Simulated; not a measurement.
# ZnS (F-43m): free strain along [010] against strain, fitted and tested on a withheld row

The database entry behind the starting cell differs from later determinations by our own check (about 0.1 % short), so it need not match the best structure at ambient conditions.

System: ZnS (F-43m), 1 S and 1 Zn in the cell. From the study “ZnS (F-43m): modes against uniaxial strain along [001]”.

Method: DFT PBE, scalar-relativistic, plane waves, PAW; PAW set soft_1. Settings shared by all rows: cutoff 420 eV. Only the zone centre was solved, so an instability at another wavevector cannot show here.

Stress is positive in compression; energies are extrapolated to zero smearing, and E0 is that at rest; the edges not held and the atoms are relaxed in each cell.

Computed values, one withheld:

```csv
strain (%),free strain along [010] (%)
-4,?
-3,1.126
-2,0.743
-1,0.367
0,0.000
1,-0.363
2,-0.718
3,-1.064
4,-1.402
```

Q: Choose a law, fit it, and give the withheld free strain along [010] (strain = -4 %).

**Law.** A free edge answers a strain in proportion at first, so a cubic holds the ratio and its change. In symbols, y = c0 + c1 x + c2 x² + c3 x³, both in %, with free strain along [010] in %.

**Fit.** Least squares on 8 rows gives c0 = -0.0012684, c1 = -0.36545, c2 = 0.0035736 and c3 = 5.8081e-5.

```csv
strain (%),computed,fit,computed − fit
-3,1.126,1.1257,0.0003
-2,0.743,0.7435,-0.0005
-1,0.367,0.3677,-0.0007
0,0.000,-0.0013,0.0013
1,-0.363,-0.3631,0.0001
2,-0.718,-0.7174,-0.0006
3,-1.064,-1.0639,-0.0001
4,-1.402,-1.4022,0.0002
```

At zero strain the ratio is −c1 = 0.365, the Poisson ratio for this pair of directions.

**Prediction.** At strain = -4 % the law predicts 1.5140 %. The computed value is 1.516 %, 0.0020 above the prediction (0.1 % of it). The row lies beyond the fitted rows, so this is an extrapolation. The miss is 3.4 times the rms residual of the fit, 0.0006.

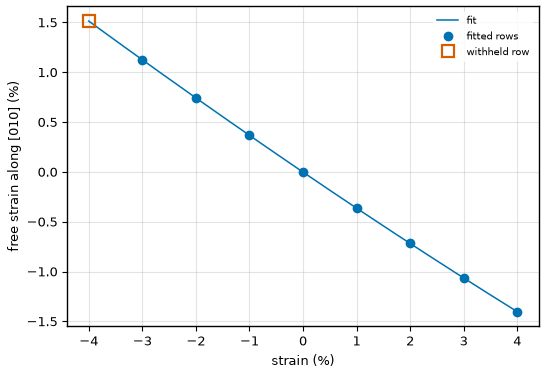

The rows, the fitted law and the withheld row.

Wall times in the study that this comes from, which may hold more runs than are used here (PBE, ZnS, 2 atoms, cutoff 420 eV), all on 4 threads of Intel Xeon Platinum 8259CL at 2.50GHz (Skylake/Cascade Lake), shared host:

| run | k-mesh | runs | wall time |
| --- | --- | --- | --- |
| cell relaxation | 10×10×10 | 1 | 4.4 s |
| cell relaxation | 12×12×12 | 9 | 5.6 to 15 s each |
| DFPT phonons | 12×12×12 | 9 | 34 s to 2.2 min each |

[Logs are printed without paths, hosts, clocks, repeated set-up lines and the standing remarks that a program may print on its own settings, such as how far it seeks lower states.]

[Hosts, paths, dates, database ids (printed as entryN), source tags and the programs' standing remarks are cut or masked in the printed files.]
